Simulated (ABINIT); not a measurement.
## One-shot and iterated GW across 7 crystals

How far do iterated schemes move the gap beyond G0W0, and is the step the same for all crystals?

Gaps and energies not marked as measured are computed: ABINIT 10.8.3, plane waves, norm-conserving files.

The database entry behind the starting cell differs from later determinations by our own check (0.1 to 0.3 % short, probably kX units), so it need not match the best structure at ambient conditions.

**1. Method**

Loops that did not settle are left out of this table. Each loop was run until the gap settled to 0.01 to 0.02 eV. evGW0 updates the levels in G alone, evGW those in G and W, QSGW levels and orbitals. Where a scheme ran at other bands or cutoff, its change from its own G0W0 step is added to the G0W0 column.

One of the inputs, for BN (Qingsongite):

```
acell 3*1.0 Angstrom
rprim 
  -0.000000000000 1.807500000000 1.807500000000
  1.807500000000 0.000000000000 1.807500000000
  1.807500000000 1.807500000000 -0.000000000000
ntypat 2
znucl 5 7
natom 2
typat 1 2
xred 
  0.000000000000 0.000000000000 0.000000000000
  0.250000000000 0.250000000000 0.250000000000
pp_dirpath "pseudos"
pseudos "B.upf, N.upf"
ecut 36
ngkpt 6 6 6
nshiftk 1
shiftk 0 0 0
kptopt 1
chksymbreak 0
istwfk *1
occopt 1
irdwfk 1
optdriver 4
nband 34
gwcalctyp 0
ecutsigx 36
symsigma 1
nkptgw 2
kptgw 
  0.0000000000 0.0000000000 0.0000000000
  0.5000000000 0.5000000000 0.0000000000
bdgw 
  2 7
  3 6
ecuteps 4.8
irdscr 1
ppmodel 1
indata_prefix "in"
outdata_prefix "out"
tmpdata_prefix "tmp"
```

**2. The crystals**

```csv
crystal,space group,atoms,Å³/atom,start,mesh,bands,screening cutoff (eV)
BN (Qingsongite),F-43m,2,5.9,LDA,6×6×6,34,130.6
CaO (Lime),Fm-3m,2,13.9,PBE,4×4×4,136,217.7
Ba2H3I (P-3m1),P-3m1,6,24.1,LDA,3×3×1,110,106.1
BeS (F-43m),F-43m,2,14.3,PBE,4×4×4,26,108.8
NaI (Fm-3m),Fm-3m,2,33.9,PBE,4×4×4,46,87.1
HgS (Cinnabar),P3_221,6,23.5,PBE,3×3×2,145,108.8
SrTiO3 (Tausonite),Pm-3m,5,11.9,PBE,4×4×4,176,163.3
```

**3. Gaps on the mesh**

In eV.

```csv
crystal,start,G0W0,evGW0,evGW,QSGW
BN (Qingsongite),4.42,6.04,6.26,6.63,6.78
CaO (Lime),3.66,5.79,-,-,6.85
Ba2H3I (P-3m1),2.31,3.91,4.15,4.51,4.49
BeS (F-43m),3.11,4.38,-,-,4.92
NaI (Fm-3m),3.64,5.35,-,-,6.48
HgS (Cinnabar),1.44,2.29,2.38,2.54,2.60
SrTiO3 (Tausonite),1.91,3.47,3.83,4.56,3.68
```

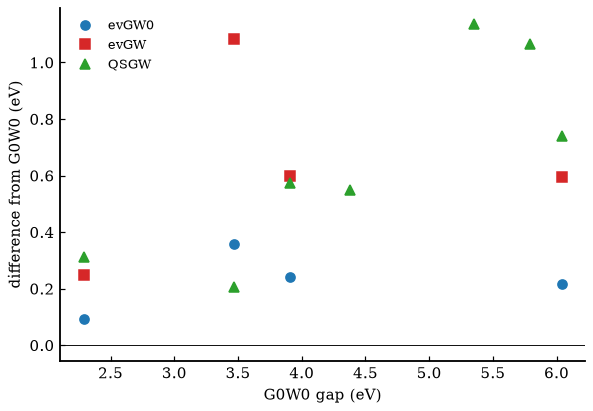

Each treatment against G0W0.

**4. Differences**

```csv
treatment,crystals,mean change from G0W0 (eV),least,most,mean change (% of the gap)
evGW0,4,+0.23,+0.09,+0.36,+6
evGW,4,+0.63,+0.25,+1.08,+17
QSGW,7,+0.65,+0.21,+1.14,+14
```

**5. Outcome**

| Property | Result |
| --- | --- |
| crystals | 7 |
| nearest to G0W0 | evGW0, +0.23 eV on average |
| farthest from G0W0 | QSGW, +0.65 eV on average |

**Reading.** Against G0W0 the mean changes are +0.23 eV (evGW0), +0.63 eV (evGW) and +0.65 eV (QSGW). Updating W usually weakens the screening, since the gap it sees is wider. Relative to its gap, NaI (Fm-3m) responds most to QSGW: +1.14 eV on 5.35 eV. For QSGW the change grows with the gap (correlation 0.82). Vertex terms are left out. In the updated screening the q = 0 part is built from Kohn-Sham bands under a rigid shift, the other q from the quasiparticle levels. For Ba2H3I, HgS, NaI and SrTiO3: the many-body steps are scalar-relativistic: spin-orbit coupling is not in them. For SrTiO3: this is the ideal cubic cell; many perovskites, halides above all, are cubic only on average, and local tilts or off-centring can widen the gap.

Wall times in the study that this comes from, which may hold more runs than are used here (ABINIT), on shared hosts:

| run | level | formula | atoms | k-mesh | cutoff | bands | screening cutoff | frequencies | hardware | runs | wall time |
| --- | --- | --- | --- | --- | --- | --- | --- | --- | --- | --- | --- |
| SCF | PBE | SrTiO3 | 5 | 6×6×6 | 38 Ha | – | – | – | 4 MPI ranks of Arm Neoverse V2 | 1 | 32 s |
| states at fixed density | PBE | SrTiO3 | 5 | 4×4×4 | 38 Ha | 184 | – | – | 4 MPI ranks of Arm Neoverse V2 | 1 | 2.8 min |
| screening | PBE | SrTiO3 | 5 | 4×4×4 | 38 Ha | 176 | 6 Ha | plasmon pole | 4 MPI ranks of Arm Neoverse V2 | 1 | 1.8 min |
| G0W0 self-energy | PBE | SrTiO3 | 5 | 4×4×4 | 38 Ha | 176 | 6 Ha | plasmon pole | 4 MPI ranks of Arm Neoverse V2 | 1 | 18 s |
| evGW0 self-energy, one cycle | PBE | SrTiO3 | 5 | 4×4×4 | 38 Ha | 176 | 6 Ha | plasmon pole | 4 MPI ranks of Arm Neoverse V2 | 4 | 8.9 to 9 min each |
| screening, one cycle | PBE | SrTiO3 | 5 | 4×4×4 | 38 Ha | 176 | 6 Ha | plasmon pole | 4 MPI ranks of Arm Neoverse V2 | 8 | 26 s to 1.7 min each |
| evGW self-energy, one cycle | PBE | SrTiO3 | 5 | 4×4×4 | 38 Ha | 176 | 6 Ha | plasmon pole | 4 MPI ranks of Arm Neoverse V2 | 4 | 9 to 9.2 min each |
| SCF | PBE | SrTiO3; BeS | 2 to 5 | 6×6×6 to 8×8×8 | 38 Ha | – | – | – | 4 MPI ranks of Arm Neoverse V1 | 2 | 6.9 to 41 s each |
| states at fixed density | PBE | SrTiO3; BeS | 2 to 5 | 4×4×4 | 38 Ha | 30 to 124 | – | – | 4 MPI ranks of Arm Neoverse V1 | 2 | 3.4 s to 3.5 min each |
| screening | PBE | SrTiO3; BeS | 2 to 5 | 4×4×4 | 38 Ha | 26 to 116 | 4 Ha to 5 Ha | plasmon pole | 4 MPI ranks of Arm Neoverse V1 | 2 | 3.3 to 68 s each |
| G0W0 self-energy | PBE | SrTiO3; BeS | 2 to 5 | 4×4×4 | 38 Ha | 26 to 116 | 4 Ha to 5 Ha | plasmon pole | 4 MPI ranks of Arm Neoverse V1 | 2 | 2.3 to 12 s each |
| QSGW self-energy, one cycle | PBE | SrTiO3; BeS | 2 to 5 | 4×4×4 | 38 Ha | 26 to 116 | 4 Ha to 5 Ha | plasmon pole | 4 MPI ranks of Arm Neoverse V1 | 14 | 16 s to 7.3 min each |
| screening, one cycle | PBE | SrTiO3; BeS | 2 to 5 | 4×4×4 | 38 Ha | 26 to 116 | 4 Ha to 5 Ha | plasmon pole | 4 MPI ranks of Arm Neoverse V1 | 24 | 2 to 57 s each |
| SCF | PBE | SrTiO3; NaI | 2 to 5 | 6×6×6 | 38 Ha | – | – | – | 8 MPI ranks of Arm Neoverse V2 | 2 | 6.1 to 20 s each |
| states at fixed density | PBE | SrTiO3; NaI | 2 to 5 | 4×4×4 | 38 Ha | 50 to 124 | – | – | 8 MPI ranks of Arm Neoverse V2 | 2 | 7.3 s to 1.8 min each |
| screening | PBE | SrTiO3; NaI | 2 to 5 | 4×4×4 | 38 Ha | 46 to 116 | 3.2 Ha to 5 Ha | plasmon pole | 8 MPI ranks of Arm Neoverse V2 | 2 | 5 to 27 s each |
| G0W0 self-energy | PBE | SrTiO3; NaI | 2 to 5 | 4×4×4 | 38 Ha | 46 to 116 | 3.2 Ha to 5 Ha | plasmon pole | 8 MPI ranks of Arm Neoverse V2 | 2 | 2.6 to 6.4 s each |
| QSGW self-energy, one cycle | PBE | SrTiO3; NaI | 2 to 5 | 4×4×4 | 38 Ha | 46 to 116 | 3.2 Ha to 5 Ha | plasmon pole | 8 MPI ranks of Arm Neoverse V2 | 16 | 1.9 to 3 min each |
| screening, one cycle | PBE | SrTiO3; NaI | 2 to 5 | 4×4×4 | 38 Ha | 46 to 116 | 3.2 Ha to 5 Ha | plasmon pole | 8 MPI ranks of Arm Neoverse V2 | 28 | 2.6 to 24 s each |
| SCF | PBE | SrTiO3 | 5 | 6×6×6 | 38 Ha | – | – | – | 8 MPI ranks of Intel Xeon Platinum 8375C at 2.90GHz (Ice Lake) | 1 | 54 s |
| states at fixed density | PBE | SrTiO3 | 5 | 4×4×4 | 38 Ha | 184 | – | – | 8 MPI ranks of Intel Xeon Platinum 8375C at 2.90GHz (Ice Lake) | 1 | 3.7 min |
| screening | PBE | SrTiO3 | 5 | 4×4×4 | 38 Ha | 176 | 6 Ha | plasmon pole | 8 MPI ranks of Intel Xeon Platinum 8375C at 2.90GHz (Ice Lake) | 1 | 2.6 min |
| G0W0 self-energy | PBE | SrTiO3 | 5 | 4×4×4 | 38 Ha | 176 | 6 Ha | plasmon pole | 8 MPI ranks of Intel Xeon Platinum 8375C at 2.90GHz (Ice Lake) | 1 | 20 s |
| evGW0 self-energy, one cycle | PBE | SrTiO3 | 5 | 4×4×4 | 38 Ha | 176 | 6 Ha | plasmon pole | 8 MPI ranks of Intel Xeon Platinum 8375C at 2.90GHz (Ice Lake) | 4 | 8 to 9 min each |
| screening, one cycle | PBE | SrTiO3 | 5 | 4×4×4 | 38 Ha | 176 | 6 Ha | plasmon pole | 8 MPI ranks of Intel Xeon Platinum 8375C at 2.90GHz (Ice Lake) | 4 | 30 s to 2 min each |
| evGW self-energy, one cycle | PBE | SrTiO3 | 5 | 4×4×4 | 38 Ha | 176 | 6 Ha | plasmon pole | 8 MPI ranks of Intel Xeon Platinum 8375C at 2.90GHz (Ice Lake) | 1 | 6.5 min |
| SCF | PBE | HgS | 6 | 6×6×2 | 29 Ha | – | – | – | 16 MPI ranks of Arm Neoverse N1 | 2 | 39 to 45 s each |
| bands | PBE | HgS | 6 | – | 29 Ha | – | – | – | 16 MPI ranks of Arm Neoverse N1 | 2 | 76 to 90 s each |
| states at fixed density | PBE | HgS | 6 | 3×3×2 | 29 Ha | 159 to 311 | – | – | 16 MPI ranks of Arm Neoverse N1 | 2 | 88 s to 4.5 min each |
| screening | PBE | HgS | 6 | 3×3×2 | 29 Ha | 145 to 303 | 4 Ha to 4.8 Ha | plasmon pole | 16 MPI ranks of Arm Neoverse N1 | 2 | 67 s to 4.6 min each |
| G0W0 self-energy | PBE | HgS | 6 | 3×3×2 | 29 Ha | 145 to 303 | 4 Ha to 4.8 Ha | plasmon pole | 16 MPI ranks of Arm Neoverse N1 | 2 | 9.1 to 20 s each |
| evGW0 self-energy, one cycle | PBE | HgS | 6 | 3×3×2 | 29 Ha | 303 | 4.8 Ha | plasmon pole | 16 MPI ranks of Arm Neoverse N1 | 4 | 13 to 14 min each |
| screening, one cycle | PBE | HgS | 6 | 3×3×2 | 29 Ha | 145 to 303 | 4 Ha to 4.8 Ha | plasmon pole | 16 MPI ranks of Arm Neoverse N1 | 12 | 30 s to 3.8 min each |
| evGW self-energy, one cycle | PBE | HgS | 6 | 3×3×2 | 29 Ha | 303 | 4.8 Ha | plasmon pole | 16 MPI ranks of Arm Neoverse N1 | 2 | 13 to 14 min each |
| QSGW self-energy, one cycle | PBE | HgS | 6 | 3×3×2 | 29 Ha | 145 | 4 Ha | plasmon pole | 16 MPI ranks of Arm Neoverse N1 | 5 | 4.7 to 5.3 min each |
| bands | PBE | NaI | 2 | – | 38 Ha | – | – | – | 8 MPI ranks of Arm Neoverse V2 | 1 | 8.1 s |
| bands | PBE | BeS | 2 | – | 38 Ha | – | – | – | 4 MPI ranks of Arm Neoverse V1 | 1 | 6.1 s |
| SCF | LDA | Ba2H3I | 6 | 6×6×4 | 31 Ha | – | – | – | 4 MPI ranks of Arm Neoverse V1 | 2 | 51 s each |
| bands | LDA | Ba2H3I | 6 | – | 31 Ha | – | – | – | 4 MPI ranks of Arm Neoverse V1 | 2 | 74 to 79 s each |
| states at fixed density | LDA | Ba2H3I | 6 | 3×3×1 | 31 Ha | 80 to 120 | – | – | 4 MPI ranks of Arm Neoverse V1 | 2 | 24 to 42 s each |
| screening | LDA | Ba2H3I | 6 | 3×3×1 | 31 Ha | 74 to 110 | 3.2 Ha to 3.9 Ha | plasmon pole | 4 MPI ranks of Arm Neoverse V1 | 2 | 8.9 to 14 s each |
| G0W0 self-energy | LDA | Ba2H3I | 6 | 3×3×1 | 31 Ha | 74 to 110 | 3.2 Ha to 3.9 Ha | plasmon pole | 4 MPI ranks of Arm Neoverse V1 | 2 | 5.8 to 9.3 s each |
| QSGW self-energy, one cycle | LDA | Ba2H3I | 6 | 3×3×1 | 31 Ha | 74 | 3.2 Ha | plasmon pole | 4 MPI ranks of Arm Neoverse V1 | 7 | 17 to 18 s each |
| screening, one cycle | LDA | Ba2H3I | 6 | 3×3×1 | 31 Ha | 74 to 110 | 3.2 Ha to 3.9 Ha | plasmon pole | 4 MPI ranks of Arm Neoverse V1 | 18 | 4.9 to 9.5 s each |
| evGW0 self-energy, one cycle | LDA | Ba2H3I | 6 | 3×3×1 | 31 Ha | 110 | 3.9 Ha | plasmon pole | 4 MPI ranks of Arm Neoverse V1 | 4 | 38 to 39 s each |
| evGW self-energy, one cycle | LDA | Ba2H3I | 6 | 3×3×1 | 31 Ha | 110 | 3.9 Ha | plasmon pole | 4 MPI ranks of Arm Neoverse V1 | 3 | 38 s each |
| SCF | PBE | CaO | 2 | 8×8×8 | 36 Ha | – | – | – | 8 MPI ranks of Arm Neoverse N1 | 1 | 10 s |
| bands | PBE | CaO | 2 | – | 36 Ha | – | – | – | 8 MPI ranks of Arm Neoverse N1 | 1 | 9.2 s |
| states at fixed density | PBE | CaO | 2 | 4×4×4 | 36 Ha | 144 | – | – | 8 MPI ranks of Arm Neoverse N1 | 1 | 21 s |
| screening | PBE | CaO | 2 | 4×4×4 | 36 Ha | 136 | 8 Ha | plasmon pole | 8 MPI ranks of Arm Neoverse N1 | 1 | 32 s |
| G0W0 self-energy | PBE | CaO | 2 | 4×4×4 | 36 Ha | 136 | 8 Ha | plasmon pole | 8 MPI ranks of Arm Neoverse N1 | 1 | 9.1 s |
| QSGW self-energy, one cycle | PBE | CaO | 2 | 4×4×4 | 36 Ha | 136 | 8 Ha | plasmon pole | 8 MPI ranks of Arm Neoverse N1 | 7 | 2.7 to 3.6 min each |
| screening, one cycle | PBE | CaO | 2 | 4×4×4 | 36 Ha | 136 | 8 Ha | plasmon pole | 8 MPI ranks of Arm Neoverse N1 | 12 | 5.1 to 30 s each |
| SCF | LDA | BN | 2 | 10×10×10 | 36 Ha | – | – | – | 4 MPI ranks of Arm Neoverse N1 | 2 | 7 to 7.2 s each |
| bands | LDA | BN | 2 | – | 36 Ha | – | – | – | 4 MPI ranks of Arm Neoverse N1 | 2 | 5.2 to 5.5 s each |
| states at fixed density | LDA | BN | 2 | 6×6×6 | 36 Ha | 42 to 56 | – | – | 4 MPI ranks of Arm Neoverse N1 | 2 | 7.3 to 8.5 s each |
| screening | LDA | BN | 2 | 6×6×6 | 36 Ha | 34 to 48 | 4.8 Ha to 9.7 Ha | plasmon pole | 4 MPI ranks of Arm Neoverse N1 | 2 | 11 to 15 s each |
| G0W0 self-energy | LDA | BN | 2 | 6×6×6 | 36 Ha | 34 to 48 | 4.8 Ha to 9.7 Ha | plasmon pole | 4 MPI ranks of Arm Neoverse N1 | 2 | 3.4 to 7.8 s each |
| QSGW self-energy, one cycle | LDA | BN | 2 | 6×6×6 | 36 Ha | 48 | 9.7 Ha | plasmon pole | 4 MPI ranks of Arm Neoverse N1 | 5 | 4.1 min each |
| screening, one cycle | LDA | BN | 2 | 6×6×6 | 36 Ha | 34 to 48 | 4.8 Ha to 9.7 Ha | plasmon pole | 4 MPI ranks of Arm Neoverse N1 | 14 | 2.8 to 14 s each |
| SCF | LDA | BN | 2 | 10×10×10 | 36 Ha | – | – | – | 8 MPI ranks of Arm Neoverse N1 | 1 | 4.8 s |
| bands | LDA | BN | 2 | – | 36 Ha | – | – | – | 8 MPI ranks of Arm Neoverse N1 | 1 | 4.1 s |
| states at fixed density | LDA | BN | 2 | 6×6×6 | 36 Ha | 68 | – | – | 8 MPI ranks of Arm Neoverse N1 | 1 | 5 s |
| screening | LDA | BN | 2 | 6×6×6 | 36 Ha | 60 | 9 Ha | plasmon pole | 8 MPI ranks of Arm Neoverse N1 | 1 | 11 s |
| G0W0 self-energy | LDA | BN | 2 | 6×6×6 | 36 Ha | 60 | 9 Ha | plasmon pole | 8 MPI ranks of Arm Neoverse N1 | 1 | 6.3 s |
| evGW0 self-energy, one cycle | LDA | BN | 2 | 6×6×6 | 36 Ha | 60 | 9 Ha | plasmon pole | 8 MPI ranks of Arm Neoverse N1 | 3 | 92 to 93 s each |
| screening, one cycle | LDA | BN | 2 | 6×6×6 | 36 Ha | 60 | 9 Ha | plasmon pole | 8 MPI ranks of Arm Neoverse N1 | 6 | 2.8 to 12 s each |
| evGW self-energy, one cycle | LDA | BN | 2 | 6×6×6 | 36 Ha | 60 | 9 Ha | plasmon pole | 8 MPI ranks of Arm Neoverse N1 | 3 | 92 to 94 s each |
| evGW0 self-energy, one cycle | LDA | BN | 2 | 6×6×6 | 36 Ha | 34 | 4.8 Ha | plasmon pole | 4 MPI ranks of Arm Neoverse N1 | 3 | 38 to 39 s each |
| evGW self-energy, one cycle | LDA | BN | 2 | 6×6×6 | 36 Ha | 34 | 4.8 Ha | plasmon pole | 4 MPI ranks of Arm Neoverse N1 | 3 | 38 s each |

Each time is that of one step. Some steps read the files of earlier runs, which need not all be listed here.

[Logs are printed without paths, hosts, clocks, repeated set-up lines and the standing remarks that a program may print on its own settings, such as how far it seeks lower states.]

[Left out beforehand: crystals with runaway screening, known faults of the files or negative or very small gaps, and measured values struck by readers.]

[Hosts, paths, dates, database ids (printed as entryN), source tags and the programs' standing remarks are cut or masked in the printed files.]
